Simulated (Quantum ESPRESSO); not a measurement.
# The crystal structure of CaC₂

CaC₂ in the tetragonal space group I4/mmm; a = 3.776 Å and c = 6.304 Å. This is the relaxed structure, by PBEsol with D3(BJ) dispersion in Quantum ESPRESSO.

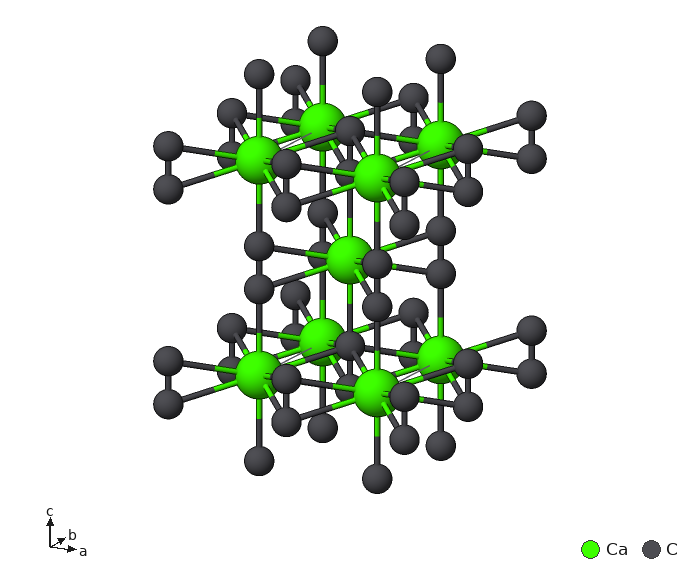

Atoms beyond the cell are drawn where they complete the neighbours of those inside.

Each Ca has ten C neighbours, two at 2.52 Å and eight at 2.74 Å. Each C is bound to one C and five Ca. Taken together, the bonds run through the whole crystal in three dimensions.

With 2 formula units in a cell of 89.9 Å³ the density is 2.37 g/cm³. The run says nothing on whether this crystal structure is the stable one.

Cost of the run (Quantum ESPRESSO's pw.x, cell relaxation, PBEsol+D3(BJ), CaC2, 3 atoms, k-mesh 8×8×8, cutoff 612.3 eV): 56 s of wall time on 4 MPI ranks of Intel Xeon at 2.30GHz, shared host.

[This study's Quantum ESPRESSO runs used version 7.5.]
